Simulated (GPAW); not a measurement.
**CaS (Oldhamite): G0W0 with GPAW, start to end**

Wanted: ground state, empty states, screening and self-energy for CaS (Oldhamite).

Program: GPAW 26.7.0. Level of theory: LDA and many-body steps on it, plane waves. Results are calculated unless marked as measured.

The database entry behind the starting cell differs from later determinations by our own check (0.1 to 0.3 % short, probably kX units), so it need not match the best structure at ambient conditions.

### 1. The starting structure

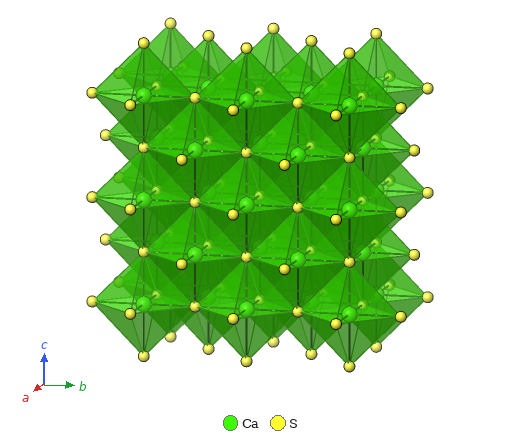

Start, viewed slightly off an axis; calcium green, sulfur yellow. 1×2×2 cells are drawn. This picture shows the conventional cell, with its axes. Some periodic images of atoms are drawn too.

The cell and positions come from the Crystallography Open Database and are kept as given unless a step says otherwise.

### 2. Ground state

This step: GPAW 26.7.0; DFT, LDA, plane waves, PAW.

The ground-state density comes first.

run.py reads:

```python
import json
import numpy as np
from gpaw.mpi import world
from ase import Atoms
from gpaw import GPAW, PW, FermiDirac

atoms = Atoms(['Ca', 'S'],
    cell=[[0.0000000000, 2.8430000000, 2.8430000000],
      [2.8430000000, 0.0000000000, 2.8430000000],
      [2.8430000000, 2.8430000000, 0.0000000000]],
    scaled_positions=[[0.0000000000, 0.0000000000, 0.0000000000],
      [0.5000000000, 0.5000000000, 0.5000000000]],
    pbc=(True, True, True))
calc = GPAW(mode=PW(450),
    xc='LDA',
    kpts={'size': (8, 8, 8), 'gamma': True},
    occupations=FermiDirac(0.001),
    nbands=-7,
    convergence={'density': 1e-6, 'bands': -3},
    maxiter=100,
    txt='gs.txt')
atoms.calc = calc
res = {'energy': atoms.get_potential_energy()}
kpts = calc.get_ibz_k_points()
res['kpts'] = kpts
res['eigenvalues'] = [calc.get_eigenvalues(kpt=k) for k in range(len(kpts))]
res['n_electrons'] = calc.get_number_of_electrons()
calc.write('gs.gpw')

if world.rank == 0:
    with open('result.json', 'w') as f:
        json.dump(res, f, default=lambda x: x.tolist())
```

Started as:

```sh
$ mpirun -n 8 gpaw python run.py
```

Numbers of over 12 decimals in the logs are rounded to 6 here.

The program printed:

```text
__  _  _
 | _ |_)|_||  |
 |__||  | ||/\| - 26.7.0

Input parameters:
  mode=PW(ecut=450.000000),
  convergence={'density': 1e-06, 'bands': -3},
  kpts=MonkhorstPack(size=(8, 8, 8), gamma=True),
  maxiter=100,
  nbands=-7,
  occupations=Occupations(name='fermi-dirac', width=0.001, fixmagmom=False),
  xc=XC(name='LDA')
  [... matrices ...]
Diagonalizing LCAO Hamiltonian
Converting LCAO to pw mode

                S

       Ca

Atoms  # Å, Bohr magnetons
|   | symbol |        x |        y |        z |    initial magnetic moments |
| 0 |     Ca | 0.000000 | 0.000000 | 0.000000 | ( 0.0000,  0.0000,  0.0000) |
| 1 |      S | 2.843000 | 2.843000 | 2.843000 | ( 0.0000,  0.0000,  0.0000) |

Unit cell  # Å
| periodic |        x |        y |        z |  lengths |    angles |
|      yes | 0.000000 | 2.843000 | 2.843000 | 4.020609 | 60.000000 |
|      yes | 2.843000 | 0.000000 | 2.843000 | 4.020609 | 60.000000 |
|      yes | 2.843000 | 2.843000 | 0.000000 | 4.020609 | 60.000000 |

Number of symmetries: 48
Symmetry operations  # r_c * U_cc + t_c -> r_c
|    | kind |            matrix            |
|  0 |  σ   |  1, 0, 0,  1, 0,-1,  1,-1, 0 |
|  1 |  C2  |  1, 0, 0,  1,-1, 0,  1, 0,-1 |
|  2 |  E   |  1, 0, 0,  0, 1, 0,  0, 0, 1 |
|  3 |  σ   |  1, 0, 0,  0, 0, 1,  0, 1, 0 |
|  4 |  C4  |  1, 0,-1,  1, 0, 0,  1,-1, 0 |
|  5 |  S6  |  1, 0,-1,  1,-1, 0,  1, 0, 0 |
|  6 |  σ   |  1, 0,-1,  0, 1,-1,  0, 0,-1 |
|  7 |  C3  |  1, 0,-1,  0, 0,-1,  0, 1,-1 |
|  8 |  S6  |  1,-1, 0,  1, 0, 0,  1, 0,-1 |
|  9 |  C4  |  1,-1, 0,  1, 0,-1,  1, 0, 0 |
| 10 |  C3  |  1,-1, 0,  0,-1, 1,  0,-1, 0 |
| 11 |  σ   |  1,-1, 0,  0,-1, 0,  0,-1, 1 |
| 12 |  σ   |  0, 1, 0,  1, 0, 0,  0, 0, 1 |
| 13 |  C4  |  0, 1, 0,  0, 1,-1, -1, 1, 0 |
| 14 |  C3  |  0, 1, 0,  0, 0, 1,  1, 0, 0 |
| 15 |  S6  |  0, 1, 0, -1, 1, 0,  0, 1,-1 |
| 16 |  C2  |  0, 1,-1,  1, 0,-1,  0, 0,-1 |
| 17 |  σ   |  0, 1,-1,  0, 1, 0, -1, 1, 0 |
| 18 |  S4  |  0, 1,-1,  0, 0,-1,  1, 0,-1 |
| 19 |  C4  |  0, 1,-1, -1, 1, 0,  0, 1, 0 |
| 20 |  C3  |  0, 0, 1,  1, 0, 0,  0, 1, 0 |
| 21 |  σ   |  0, 0, 1,  0, 1, 0,  1, 0, 0 |
| 22 |  S6  |  0, 0, 1,  0,-1, 1, -1, 0, 1 |
| 23 |  C4  |  0, 0, 1, -1, 0, 1,  0,-1, 1 |
| 24 |  S4  |  0, 0,-1,  1, 0,-1,  0, 1,-1 |
| 25 |  C3  |  0, 0,-1,  0, 1,-1,  1, 0,-1 |
| 26 |  C2  |  0, 0,-1,  0,-1, 0, -1, 0, 0 |
| 27 |  S6  |  0, 0,-1, -1, 0, 0,  0,-1, 0 |
| 28 |  S4  |  0,-1, 1,  1,-1, 0,  0,-1, 0 |
| 29 |  C4  |  0,-1, 1,  0, 0, 1, -1, 0, 1 |
| 30 |  C2  |  0,-1, 1,  0,-1, 0,  1,-1, 0 |
| 31 |  σ   |  0,-1, 1, -1, 0, 1,  0, 0, 1 |
| 32 |  C3  |  0,-1, 0,  1,-1, 0,  0,-1, 1 |
| 33 |  S6  |  0,-1, 0,  0, 0,-1, -1, 0, 0 |
| 34 |  S4  |  0,-1, 0,  0,-1, 1,  1,-1, 0 |
| 35 |  C2  |  0,-1, 0, -1, 0, 0,  0, 0,-1 |
| 36 |  C2  | -1, 1, 0,  0, 1, 0,  0, 1,-1 |
| 37 |  S6  | -1, 1, 0,  0, 1,-1,  0, 1, 0 |
| 38 |  S4  | -1, 1, 0, -1, 0, 1, -1, 0, 0 |
| 39 |  C3  | -1, 1, 0, -1, 0, 0, -1, 0, 1 |
| 40 |  S6  | -1, 0, 1,  0, 0, 1,  0,-1, 1 |
| 41 |  C2  | -1, 0, 1,  0,-1, 1,  0, 0, 1 |
| 42 |  C3  | -1, 0, 1, -1, 1, 0, -1, 0, 0 |
| 43 |  S4  | -1, 0, 1, -1, 0, 0, -1, 1, 0 |
| 44 |  C2  | -1, 0, 0,  0, 0,-1,  0,-1, 0 |
| 45 |  i   | -1, 0, 0,  0,-1, 0,  0, 0,-1 |
| 46 |  σ   | -1, 0, 0, -1, 1, 0, -1, 0, 1 |
| 47 |  C2  | -1, 0, 0, -1, 0, 1, -1, 1, 0 |

BZ-sampling:
  Number of BZ points: 512
  Number of IBZ points: 29

  Monkhorst-Pack size: [8, 8, 8]
  Monkhorst-Pack shift: [0.0625, 0.0625, 0.0625]

K-points  # in reciprocal-cell coordinates
|     |                                coordinates |     weight |
|   0 | (  0.00000000,   0.00000000,   0.00000000) | 0.00195312 |
|   1 | (  0.12500000,   0.12500000,   0.00000000) | 0.01171875 |
|   2 | (  0.12500000,   0.12500000,   0.12500000) | 0.01562500 |
|   3 | (  0.25000000,   0.12500000,   0.12500000) | 0.02343750 |
|   4 | (  0.25000000,   0.25000000,   0.00000000) | 0.01171875 |
|   5 | (  0.25000000,   0.25000000,   0.12500000) | 0.04687500 |
|   6 | (  0.25000000,   0.25000000,   0.25000000) | 0.01562500 |
|   7 | (  0.37500000,   0.25000000,  -0.37500000) | 0.04687500 |
|   8 | (  0.37500000,   0.25000000,   0.12500000) | 0.04687500 |
|   9 | (  0.37500000,   0.25000000,   0.25000000) | 0.04687500 |
| ... |                                            |            |
|  28 | (  0.50000000,   0.50000000,   0.50000000) | 0.00781250 |

Plane wave coefficients: 1012
Cutoff: 450.000000 eV

Spin-components: 1 (collinear spins)
Bands:           15
Projectors:      10
Spin-degeneracy: 2
Datatype:        complex128

  Storage: CPU
  Wave functions: 6_716_400 bytes (839_550 per core)
  Projectors: 9_402_960 bytes (1_175_370 per core)
  [... matrices ...]
Parallelization:
  kpt:    8
  domain: 1
  band:   1

Density:
  Valence electrons: 16.0
  Components: 1
  Grid points: [20 20 20]
  Charge: 0.0  # |e|

Potential:
  Grid points: [20 20 20]

species:
  Ca:
    name:    Calcium
    Z:       20.0
    valence: 10
    core:    10
    charge:  0.0  # [|e|]
    compensation charges:
      type: gauss
      rc: 0.37  # [Å]
      lmax: 2
    cutoffs:
      filter: 2.10  # [Å]
      core: 1.17  # [Å]
    projectors
    | kind |    occ | energy [eV] | rcut [Å] |
    |   3s |  2.000 |     -46.826 |    1.175 |
    |   4s |  2.000 |      -3.864 |    1.175 |
    |   3p |  6.000 |     -27.986 |    1.154 |
    |    p |        |      -0.774 |    1.154 |
    |    d |        |       0.000 |    0.937 |

    Using partial waves for Ca as LCAO basis

  S:
    name:    Sulfur
    Z:       16.0
    valence: 6
    core:    10
    charge:  0.0  # [|e|]
    compensation charges:
      type: gauss
      rc: 0.24  # [Å]
      lmax: 2
    cutoffs:
      filter: 1.77  # [Å]
      core: 1.66  # [Å]
    projectors
    | kind |    occ | energy [eV] | rcut [Å] |
    |   3s |  2.000 |     -17.278 |    0.974 |
    |   3p |  4.000 |      -7.106 |    0.979 |
    |    s |        |       9.933 |    0.974 |
    |    p |        |      20.105 |    0.979 |
    |    d |        |       0.000 |    0.900 |

    Using partial waves for S as LCAO basis

Reference energy: -29290.996798  # eV

eigensolver:
  PPCG
  Converge bands: -3
  niter=2

density mixing:
  MSR1-Mixer
  Pratt-step length: 0.05
  Maximum mixing coefficient: 0.75
  Old densities: 10
  SVD Regularization: 0.005
  Good broyden scale: 1.0
  Trust region scale: 1.0
  Backstep threshold: 4.0
  History deletion threshold: 6.0
  Fourier metric: weight=20.0, sigma=0.015

occupation numbers:
  Fermi-Dirac:
    width: 0.0010  # eV

poisson solver:
  ecut: 3600.000000  # eV

xc functional:
  name: None

Initialization done in: 2.698 s

convergence criteria:
- Maximum integral of absolute [dens]ity change: 1e-06 electrons / valence electron
- Maximum [total energy] change in last 3 cyles: 0.0005 eV / valence electron
- Maximum integral of absolute [eigenst]ate change: 4e-08 eV^2 / valence electron
maximum number of iterations: 100

SCF iterations
|iter     |     time |      energy | eigst |  dens |
|iter:   1|  |  -11.621530 | +2.10 |       |
|iter:   2|  |  -11.628185 | +0.65 | -1.17 |
|iter:   3|  |  -11.506182 | +0.08 | -1.21 |
|iter:   4|  |  -11.496707 | -0.62 | -1.59 |
|iter:   5|  |  -11.494672 | -1.58 | -1.90 |
|iter:   6|  |  -11.494639c| -2.90 | -2.83 |
|iter:   7|  |  -11.494637c| -3.93 | -3.44 |
|iter:   8|  |  -11.494637c| -4.93 | -4.16 |
|iter:   9|  |  -11.494637c| -5.98 | -4.80 |
|iter:  10|  |  -11.494637c| -6.80 | -5.60 |
|iter:  11|  |  -11.494637c| -7.70c| -7.01c|

Converged in 11 steps
SCF loop duration: 1.465 s (0.133 s/step)
Energy contributions relative to reference atoms: (reference = -29290.996798)
  [... matrices ...]
Energy contributions:
  Kinetic:           8.326842
  Coulomb:          -6.588261
  Zero:             -0.588749
  External:          0.000000
  Xc:              -12.644470
  Entropy:          -0.000000
  Spinorbit:         0.000000
  ----------------------------
  Free energy:     -11.494637
  Extrapolated:    -11.494637

dipole moment: (-18.824189, -18.824189, -18.824189)  # |e|*Ang

Fermi level: 5.547
Eigenvalues  # (at kpt = [0.000, 0.000, 0.000])
| band index |      eig [eV] | occ [0-2] |
|          0 |       -34.793 |     2.000 |
|          1 |       -16.050 |     2.000 |
|          2 |       -16.050 |     2.000 |
|          3 |       -16.050 |     2.000 |
|          4 |        -7.311 |     2.000 |
|          5 |         4.006 |     2.000 |
|          6 |         4.006 |     2.000 |
|          7 |         4.006 |     2.000 |
|          8 |         7.909 |     0.000 |
|          9 |         7.982 |     0.000 |
|         10 |         7.982 |     0.000 |
|         11 |         7.982 |     0.000 |
|         12 |         8.612 |     0.000 |
|         13 |         8.612 |     0.000 |
|         14 |        14.638 |     0.000 |

Gap: 2.164 eV
Transition (v -> c):
  (s=0, k=0, n=7, [0.00, 0.00, 0.00]) -> (s=0, k=24, n=8, [0.50, 0.50, 0.00])
Direct/indirect transitions are different
Direct gap: 2.991 eV
Transition at: (s=0, k=24, n=7, [0.50, 0.50, 0.00])
# Writing to gs.gpw (mode='')
  [... matrices ...]
```

Elapsed: 7.8 s, on 8 MPI ranks of AMD EPYC 7R43, shared host; peak memory 1.2 GiB; 56 s of CPU time.

Numbers from this step:

| Item | Value |
| --- | --- |
| total energy | -11.49 eV |
| gap | 2.164 eV |
| k of the valence top | 0, 0, 0 |
| k of the conduction bottom | 0.5, 0.5, 0 |
| least direct gap | 2.991 eV |

The gap is indirect, with the least direct gap 0.83 eV higher.

### 3. Bands along the symmetry lines

Levels along a band path, at the cheap level, show where the edges lie and whether the meshes to come will hold them.

run.py reads:

```python
import json
import numpy as np
from gpaw.mpi import world
from gpaw import GPAW

path = [[0.000000, 0.000000, 0.000000],
    [0.062500, 0.000000, 0.062500],
    [0.125000, 0.000000, 0.125000],
    [0.187500, 0.000000, 0.187500],
    [0.250000, 0.000000, 0.250000],
    [0.312500, 0.000000, 0.312500],
    [0.375000, 0.000000, 0.375000],
    [0.437500, 0.000000, 0.437500],
    [0.500000, 0.000000, 0.500000],
    [0.515625, 0.031250, 0.515625],
    [0.531250, 0.062500, 0.531250],
    [0.546875, 0.093750, 0.546875],
    [0.562500, 0.125000, 0.562500],
    [0.578125, 0.156250, 0.578125],
    [0.593750, 0.187500, 0.593750],
    [0.609375, 0.218750, 0.609375],
    [0.625000, 0.250000, 0.625000],
    [0.375000, 0.375000, 0.750000],
    [0.328125, 0.328125, 0.656250],
    [0.281250, 0.281250, 0.562500],
    [0.234375, 0.234375, 0.468750],
    [0.187500, 0.187500, 0.375000],
    [0.140625, 0.140625, 0.281250],
    [0.093750, 0.093750, 0.187500],
    [0.046875, 0.046875, 0.093750],
    [0.000000, 0.000000, 0.000000],
    [0.062500, 0.062500, 0.062500],
    [0.125000, 0.125000, 0.125000],
    [0.187500, 0.187500, 0.187500],
    [0.250000, 0.250000, 0.250000],
    [0.312500, 0.312500, 0.312500],
    [0.375000, 0.375000, 0.375000],
    [0.437500, 0.437500, 0.437500],
    [0.500000, 0.500000, 0.500000],
    [0.500000, 0.468750, 0.531250],
    [0.500000, 0.437500, 0.562500],
    [0.500000, 0.406250, 0.593750],
    [0.500000, 0.375000, 0.625000],
    [0.500000, 0.343750, 0.656250],
    [0.500000, 0.312500, 0.687500],
    [0.500000, 0.281250, 0.718750],
    [0.500000, 0.250000, 0.750000],
    [0.500000, 0.218750, 0.718750],
    [0.500000, 0.187500, 0.687500],
    [0.500000, 0.156250, 0.656250],
    [0.500000, 0.125000, 0.625000],
    [0.500000, 0.093750, 0.593750],
    [0.500000, 0.062500, 0.562500],
    [0.500000, 0.031250, 0.531250],
    [0.500000, 0.000000, 0.500000]]
calc = GPAW('gs.gpw').fixed_density(kpts=path,
    symmetry='off',
    nbands=18,
    convergence={'bands': 14},
    txt='bands.txt')
res = {}
kpts = calc.get_ibz_k_points()
res['kpts'] = kpts
res['eigenvalues'] = [calc.get_eigenvalues(kpt=k) for k in range(len(kpts))]
res['n_electrons'] = calc.get_number_of_electrons()

if world.rank == 0:
    with open('result.json', 'w') as f:
        json.dump(res, f, default=lambda x: x.tolist())
```

Started as:

```sh
$ mpirun -n 8 gpaw python run.py
```

The program printed:

```text
Diagonalizing LCAO Hamiltonian
Converting LCAO to pw mode
convergence criteria:
- Maximum integral of absolute [eigenst]ate change: 4e-08 eV^2 / valence electron
maximum number of iterations: 100

SCF iterations
|iter     |     time |      energy | eigst |  dens |
|iter:   1|  |             | +2.43 |       |
|iter:   2|  |             | +1.25 |       |
|iter:   3|  |             | +0.04 |       |
[...]
|iter:   7|  |             | -6.06 |       |
|iter:   8|  |             | -7.38 |       |
|iter:   9|  |             | -8.07c|       |
SCF steps: 9
  __  _  _
 | _ |_)|_||  |
 |__||  | ||/\| - 26.7.0

Input parameters:
  mode=PW(ecut=450.000000),
  convergence={'bands': 14},
  gpts=array([20, 20, 20]),
  kpts=KPoints(kpts=array([[0.      , 0.      , 0.      ],
         [0.0625  , 0.      , 0.0625  ],
         [0.125   , 0.      , 0.125   ],
         [0.1875  , 0.      , 0.1875  ],
[...]
[0.515625, 0.03125 , 0.515625],
[...]
[0.546875, 0.09375 , 0.546875],
[...]
[0.578125, 0.15625 , 0.578125],
[...]
[0.609375, 0.21875 , 0.609375],
[...]
[0.328125, 0.328125, 0.65625 ],
[...]
[0.234375, 0.234375, 0.46875 ],
[...]
[0.140625, 0.140625, 0.28125 ],
[...]
[0.046875, 0.046875, 0.09375 ],
[...]
[0.5     , 0.0625  , 0.5625  ],
         [0.5     , 0.03125 , 0.53125 ],
         [0.5     , 0.      , 0.5     ]])),
  maxiter=100,
  nbands=18,
  occupations=Occupations(name='fermi-dirac', width=0.001, fixmagmom=False),
  parallel={},
  symmetry=Symmetry(point_group=False, time_reversal=False),
  xc=XC(name='LDA')
  [... matrices ...]
timing:  # [seconds]
  Total: 0.087  # ━━━━━━━━━━━━━━━━━━━━━━━━━━━━━━━━━━━━━━━━━━━━━━━━━━━━━━━━━━━
```

Run time: 7.5 s. Hardware: 8 MPI ranks; peak memory 1.2 GiB.

This step gave:

```
gap                        : 2.164 eV
k of the valence top       : 0, 0, 0
k of the conduction bottom : 0.5, 0, 0.5
least direct gap           : 2.991 eV
```

The gap is 2.164 eV, as in the run before at this level.

Electronic bands along the path, in eV, zero at the top of the highest filled band; v1 is the highest filled band, c1 the lowest empty one:

```
    point      v4     v3     v2     v1    c1    c2    c3    c4
        Γ  -11.32   0.00   0.00   0.00  3.90  3.98  3.98  3.98
        X  -10.67  -2.33  -0.83  -0.83  2.16  5.45  5.78  6.60
        U  -10.56  -2.09  -1.93  -1.04  3.50  6.12  6.24  6.24
jump to K  -10.56  -2.09  -1.93  -1.04  3.50  6.12  6.24  6.24
        Γ  -11.32   0.00   0.00   0.00  3.90  3.98  3.98  3.98
        L  -10.47  -3.19  -1.18  -1.18  5.01  5.88  6.00  6.00
        W  -10.55  -1.83  -1.83  -1.59  4.65  4.65  5.81  6.27
        X  -10.67  -2.33  -0.83  -0.83  2.16  5.45  5.78  6.60
```

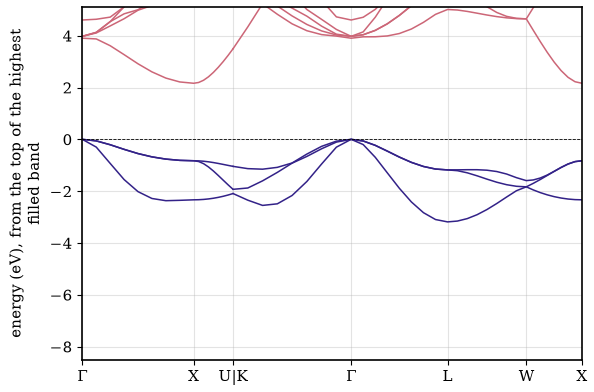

Electronic bands along the path; lines of filled and empty bands in two colours.

### 4. Empty states on the mesh, 6×6×6 mesh, 251 bands

The sums over transitions need many empty states on a uniform mesh; this step solves for them.

run.py reads:

```python
import json
import numpy as np
from gpaw.mpi import world
from gpaw import GPAW

calc = GPAW('gs.gpw').fixed_density(kpts={'size': (6, 6, 6), 'gamma': True},
    parallel={'domain': 1, 'band': 1},
    txt='nscf.txt')
calc.diagonalize_full_hamiltonian(nbands=251)
calc.write('full.gpw', mode='all')
res = {}
kpts = calc.get_ibz_k_points()
res['kpts'] = kpts
res['eigenvalues'] = [calc.get_eigenvalues(kpt=k) for k in range(len(kpts))]
res['n_electrons'] = calc.get_number_of_electrons()

if world.rank == 0:
    with open('result.json', 'w') as f:
        json.dump(res, f, default=lambda x: x.tolist())
```

Started as:

```sh
$ mpirun -n 8 gpaw python run.py
```

The program printed:

```text
Diagonalizing LCAO Hamiltonian
Converting LCAO to pw mode
convergence criteria:
- Maximum integral of absolute [eigenst]ate change: 4e-08 eV^2 / valence electron
maximum number of iterations: 100

SCF iterations
|iter     |     time |      energy | eigst |  dens |
|iter:   1|  |             | +2.05 |       |
|iter:   2|  |             | +0.70 |       |
|iter:   3|  |             | +0.07 |       |
[...]
|iter:  10|  |             | -6.18 |       |
|iter:  11|  |             | -7.11 |       |
|iter:  12|  |             | -7.70c|       |
SCF steps: 12
  __  _  _
 | _ |_)|_||  |
 |__||  | ||/\| - 26.7.0

Input parameters:
  mode=PW(ecut=450.000000),
  convergence={'density': 1e-06, 'bands': -3},
  gpts=array([20, 20, 20]),
  kpts=MonkhorstPack(size=(6, 6, 6), gamma=True),
  maxiter=100,
  nbands=15,
  occupations=Occupations(name='fermi-dirac', width=0.001, fixmagmom=False),
  parallel={'domain': 1, 'band': 1},
  xc=XC(name='LDA')
Matrix size: 978x978
# Writing to full.gpw (mode='all')
  [... matrices ...]

timing:  # [seconds]
  Total: 2.576  # ━━━━━━━━━━━━━━━━━━━━━━━━━━━━━━━━━━━━━━━━━━━━━━━━━━━━━━━━━━━
```

Run time: 10 s. Hardware: 8 MPI ranks; peak memory 1.7 GiB.

Numbers from this step:

* gap: 2.164 eV
* k of the valence top: 0, 0, 0
* k of the conduction bottom: 0.5, 0.5, 0
* least direct gap: 2.991 eV
* k points computed: 16
* lowest point of the top converged band, above the valence top: 158.3370 eV

On this mesh the gap is 2.164 eV.

(Part 1 of 2 ends here.)

[Paths, hosts, dates, memory and timing lines, banners, echoed tables and standing remarks are left out of the program output.]

[Logs are printed without paths, hosts, clocks, repeated set-up lines and the standing remarks that a program may print on its own settings, such as how far it seeks lower states.]

[Runs of the session that timed out or met a known fault of the program may be left out.]

[Hosts, paths, dates, database ids (printed as entryN), source tags and the programs' standing remarks are cut or masked in the printed files.]
